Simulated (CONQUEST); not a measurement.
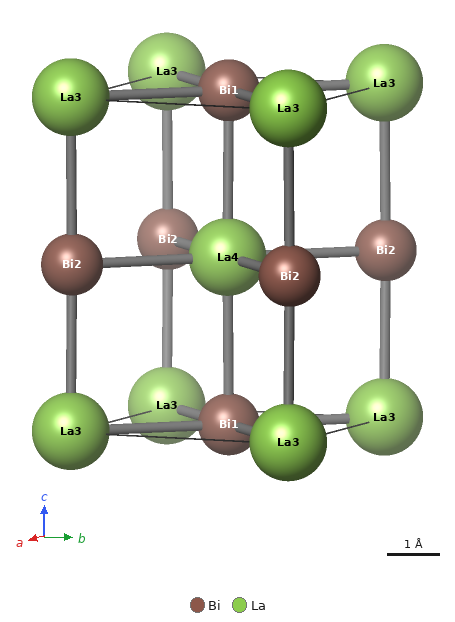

The input geometry (ball-and-stick view of the cell of the calculation, seen slightly off an axis; atoms are numbered from 1 in the order of the input). Near neighbours in the crystal (not all of them lie inside the picture): Bi has 6 La at 3.21 to 3.36 Å; La has 6 Bi at 3.21 to 3.36 Å.

**Run report: LaBi, converge calculation**

LaBi (P1, 4 atoms in the cell), computed with Kohn-Sham DFT of a periodic cell, PBE, PseudoDojo NC PBE, no spin polarisation (CONQUEST 1.3).

The structure derives from an entry of the Crystallography Open Database. It belongs to a series of runs on one base structure; here: smearing_width = 0.005.

The input:
```
IO.Title LaBi
IO.Coordinates coords.dat
IO.FractionalAtomicCoords T
IO.Iprint 2
IO.Iprint_init 1
General.NumberOfSpecies 2
General.PseudopotentialType hamann
AtomMove.TypeOfRun static
AtomMove.FullStress T
Grid.GridCutoff 120
DM.SolutionMethod diagon
Diag.MPMesh T
Diag.GammaCentred T
Diag.MPMeshX 3
Diag.MPMeshY 3
Diag.MPMeshZ 2
Diag.kT 0.00018375
minE.SCTolerance 1e-6
Diag.SmearingType 1
Diag.MPOrder 1
SC.MaxIters 100
IO.AtomChargeOutput T
%block ChemicalSpeciesLabel
1 208.980 Bi
2 138.910 La
%endblock
```

Hardware: 1 thread of Intel Xeon (Sapphire Rapids), 16 GiB of memory available, shared host.

Command:
```bash
OMP_NUM_THREADS=1 Conquest
```

Output:
```
Simulation cell dimensions:     8.7724 a0 x     8.7724 a0 x    12.4061 a0

      Atomic coordinates (a0)
         Atom         X         Y         Z  Species
            1    4.2127    4.3625    0.0197        1
            2    8.5989    8.7487    6.2227        1
            3    0.0076    0.0005    0.0537        2
            4    4.3938    4.3867    6.2567        2

         Monkhorst-Pack mesh:   3 x   3 x   2 gamma-centred
        This calculation includes non-local pseudopotentials,
         with a maximum core radius of      9.40181504

    Job title: LaBi
    Job to be run: static calculation

    Ground state search:
      Support functions represented with PAO basis
      1:1 PAO to SF mapping
      Non-spin-polarised electrons
      Solving for the K matrix using diagonalisation
      Using order  1 Methfessel-Paxton smearing

    Integration grid size:     48 x   48 x   64

    Integration grid spacing:  0.183 a0 x 0.183 a0 x 0.194 a0

    Number of species:  2
    --------------------------------------------------------
    |   #  mass (au)  Charge (e)  SF Rad (a0)  NSF  Label  |
    --------------------------------------------------------
    |   1    208.980      15.000        7.754   18  Bi     |
    |   2    138.910      11.000        9.692   19  La     |
    --------------------------------------------------------
          SCF tolerance:                 0.00000100
          SCF iterations:               100

    The functional used will be GGA PBE96

           radial cut-off to be used is taken to be max PAO cut-off radius for this species:    7.450315

           greatest ang. mom. for making density from PAOs:  2

           radial cut-off to be used is taken to be max PAO cut-off radius for this species:    9.401815

           greatest ang. mom. for making density from PAOs:  2
    Minimum blocs/proc is     2304. Maximum blocs/proc is     2304
    set_atom_dens: In set_atomic_density, electrons :      52.000000000000
 matrix_size & matrix_size_padH =           74          74

    Screened ion int: energy:    -171.147167897034 Ha

    new_SC_potl: Starting.  Tolerance:  0.10000E-05

    PulayMixSC: Starting Pulay mixing, A_up =  0.500 A_dn =  0.500
    PulayMixSC: Spin non-polarised calculation.
          Harris-Foulkes Energy            :      -234.405161493775665 Ha
          GroundState Energy (kT --> 0)    :      -234.405165333327261 Ha
          Free Energy (E-TS)               :      -234.405167253103059 Ha
          DFT Total Energy                 :      -234.396847129303922 Ha
          Total number of electrons        :        52.000000000000114
    PulayMixSC: Pulay iteration     1 residual:              0.10568E-02
          Harris-Foulkes Energy            :      -234.400209327907362 Ha
          GroundState Energy (kT --> 0)    :      -234.400213167530922 Ha
          Free Energy (E-TS)               :      -234.400215087342701 Ha
          DFT Total Energy                 :      -234.399866413929459 Ha
          Total number of electrons        :        52.000067050046233
    PulayMixSC: Pulay iteration     2 residual:              0.37139E-03
          Harris-Foulkes Energy            :      -234.400061930952802 Ha
          GroundState Energy (kT --> 0)    :      -234.400065770576362 Ha
          Free Energy (E-TS)               :      -234.400067690388141 Ha
          DFT Total Energy                 :      -234.400071028861561 Ha
          Total number of electrons        :        52.000116395989835
    PulayMixSC: Pulay iteration     3 residual:              0.91984E-04
          Harris-Foulkes Energy            :      -234.400082586970939 Ha
          GroundState Energy (kT --> 0)    :      -234.400086426594498 Ha
          Free Energy (E-TS)               :      -234.400088346406278 Ha
          DFT Total Energy                 :      -234.400081054704629 Ha
          Total number of electrons        :        52.000130111621239
    PulayMixSC: Pulay iteration     4 residual:              0.30779E-04
          Harris-Foulkes Energy            :      -234.400083830409471 Ha
          GroundState Energy (kT --> 0)    :      -234.400087670033031 Ha
          Free Energy (E-TS)               :      -234.400089589844811 Ha
          DFT Total Energy                 :      -234.400083781197367 Ha
          Total number of electrons        :        52.000135481092272
    PulayMixSC: Pulay iteration     5 residual:              0.31711E-05
          Harris-Foulkes Energy            :      -234.400084180728101 Ha
          GroundState Energy (kT --> 0)    :      -234.400088020351660 Ha
          Free Energy (E-TS)               :      -234.400089940163440 Ha
          DFT Total Energy                 :      -234.400084178970900 Ha
          Total number of electrons        :        52.000135073700996
    PulayMixSC: Pulay iteration     6 residual:              0.47891E-06
    PulayMixSC: Reached SCF tolerance of  0.47891E-06 after      6 iterations
      | Number of electrons      =        52.000135
      |* band energy as 2Tr[K.H] =       -41.236860583120517 Ha
      |  screened ion-ion energy =      -171.147167897034251 Ha
      |  Ha correction           =         0.541774570673087 Ha
      |  XC correction           =       -22.557829643054362 Ha
      | GS Energy with kT -> 0   =      -234.400088020351660 Ha
      | Free Energy as E-TS      =      -234.400089940163440 Ha
      |* Harris-Foulkes energy   =      -234.400084180728101 Ha
      |* DFT total energy        =      -234.400084178970900 Ha
      |  estimated accuracy      =        -0.000000001757201 Ha

    force: Forces on atoms (Ha/a0)
    force:  Atom   X              Y              Z
    force:     1   0.0031683984  -0.0010757542   0.0016955275
    force:     2   0.0031683984  -0.0010757542   0.0016955275
    force:     3  -0.0032470089   0.0011645677  -0.0015346791
    force:     4  -0.0032470089   0.0011645677  -0.0015346791

    force: Maximum force :        0.00324701(Ha/a0) on atom         3 in x direction
    force: Force Residual:        0.00376333 Ha/a0
    force: Total stress:         -2.34332683     0.01763683     0.10045560 GPa
                             0.01763683    -3.48374915     0.07946739
                             0.10045560     0.07946739    -2.69548190
    force: Average pressure:      2.84085263 GPa

    force: Finished force
    get_E_and_F: Change in energy during last step of electronic optimisation: -0.35032E-06

    BIBLIOGRAPHY: Please consider citing the following references in the conquest.bib file

    CONQUEST:         Bowler2002pt, Miyazaki2004, Nakata2020
    Basis:            Bowler2019
    DM:               Bowler:2006xr
    Pseudopotentials: Hamann2013, Bowler2019
    XC functional:    Perdew1996
```

File coords.dat:
```
    8.7724035018     0.0000000000     0.0000000000
    0.0000000000     8.7724035018     0.0000000000
    0.0000000000     0.0000000000    12.4060520082
4
  0.4802240000   0.4973030000   0.0015890000 1 T T T
  0.9802240000   0.9973030000   0.5015890000 1 T T T
  0.0008685000   0.0000515000   0.0043275000 2 T T T
  0.5008685000   0.5000515000   0.5043275000 2 T T T
```

Key numbers:

| quantity | value |
| --- | --- |
| outcome | converged |
| space group (tolerance 0.01 Å) | P1 (1) |
| electrons treated | 52 |
| free energy | −6378.3514 eV |
| Fermi energy of the self-consistent step | −5.556 eV |
| gap on the k-point mesh | none (metallic) |
| pressure | 2.84 GPa |
| largest force (length of the vector) | 0.194 eV/Å |
| wall time | 58 s |
| peak memory | 1.3 GiB |

Remarks:

Settings chosen away from the usual ones: smearing_width = 0.005. The settings depart from the standard set-up of this series, which can bear on the numbers. Spin–orbit coupling is left out, which matters for Bi.
